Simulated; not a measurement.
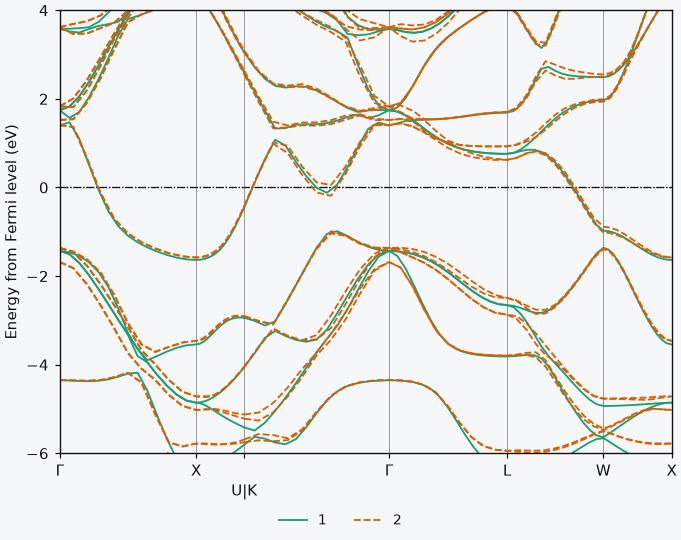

Band structures of Be5Au, space group F-43m, 6 atoms in the cell, by two methods on the same cell. Each is counted from its own Fermi level.

### Which curve is which? The methods: PBE+SOC, PBE.

1 is PBE; 2 is PBE+SOC. PBE gives a metal and PBE+SOC gives a metal. Spin-orbit coupling splits levels that are degenerate without it.

Settings. PBE: DFT PBE, scalar-relativistic, plane waves, PAW, no spin polarisation, 10×10×10 k mesh, 420 eV cutoff, Gaussian smearing of 0.1 eV. PBE+SOC: DFT PBE, spin-orbit coupling, plane waves, PAW, 10×10×10 k mesh, 420 eV cutoff, Gaussian smearing of 0.1 eV.

Cost: of two timed runs behind this (inputs of 6 atoms), the shorter took 1.7 min of wall time and the longer 3.1 min, on one thread of Arm Neoverse N1. The hosts were shared with other jobs. The program was a development build.
